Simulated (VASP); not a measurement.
# Band structure of AgI

AgI (space group F4̄3m, No. 216); a = 6.473 Å. These bands were taken from a TB-mBJ calculation with spin–orbit coupling by VASP (4 × 4 × 4 k-points). Zero is the top of the valence band.

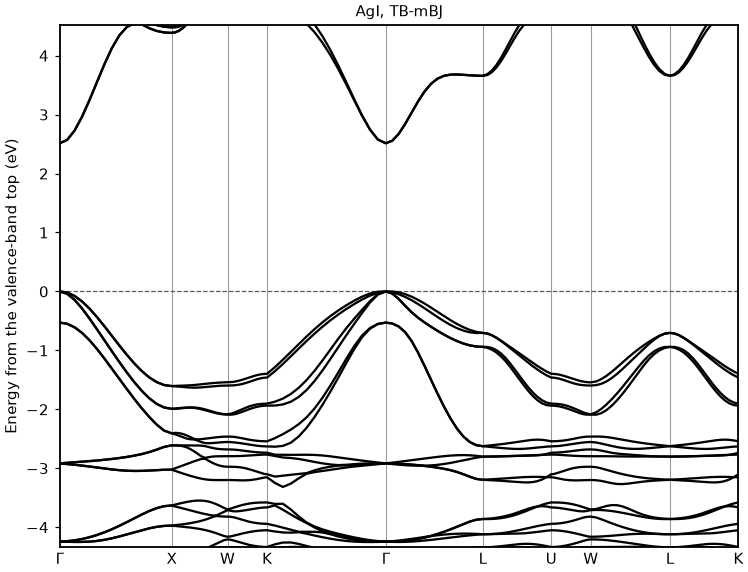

## Questions

1. Where on the path does the valence band peak?
2. Where does the lowest empty state lie?
3. Is the gap on this path direct, and how large is it?

## Answers

1. At Γ.
2. At Γ.
3. Direct, 2.51 eV.

The run (VASP, SCF and bands, TB-mBJ, spin-orbit, AgI, 2 atoms, k-mesh 4×4×4, cutoff 400 eV) took 2.6 min on 4 MPI ranks of Intel Xeon Platinum 8488C (Sapphire Rapids), shared host.
